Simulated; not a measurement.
# Relaxation around a Cu interstitial in GaP

A Cu interstitial in GaP, a crystal with space group F4̄3m: charge state +2, in a supercell of 55 atoms whose total spin moment was set to 1 μB. The atoms were relaxed with r²SCAN.

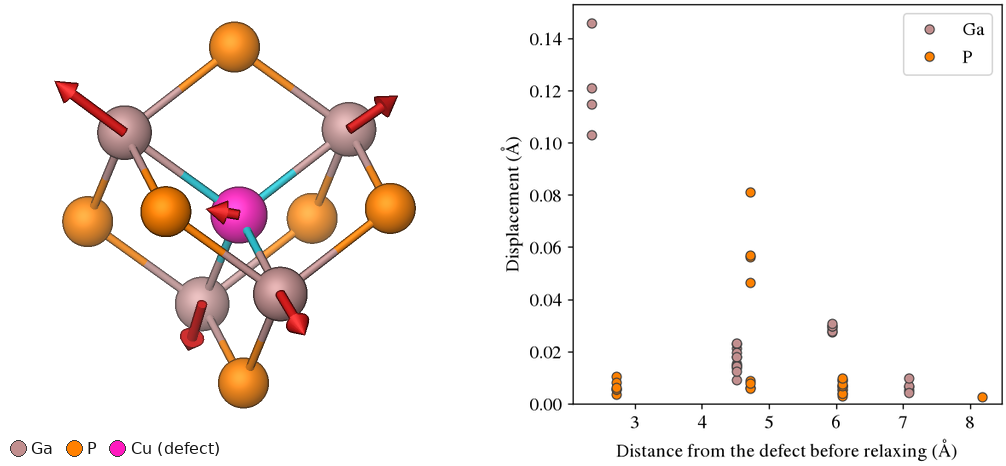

Left: the surroundings of the defect before relaxing, with arrows 10 times as long as the displacements. Right: how far each other atom moves.

The nearest neighbours of the Cu atom are four Ga. Their distance from it grows from 2.36 to 2.48 Å on average. The largest displacement of another atom is 0.15 Å; beyond 5.8 Å, half the shortest distance between a defect and its periodic image, no atom moves by more than 0.04 Å.

Measured cost: 26 min on 4 threads of Intel Xeon Platinum 8259CL at 2.50GHz (Skylake/Cascade Lake), shared host (relaxation of atoms, r2SCAN, spin-polarised, Ga27CuP27, 55 atoms, charge +2, k-mesh 2×2×2, cutoff 500 eV).
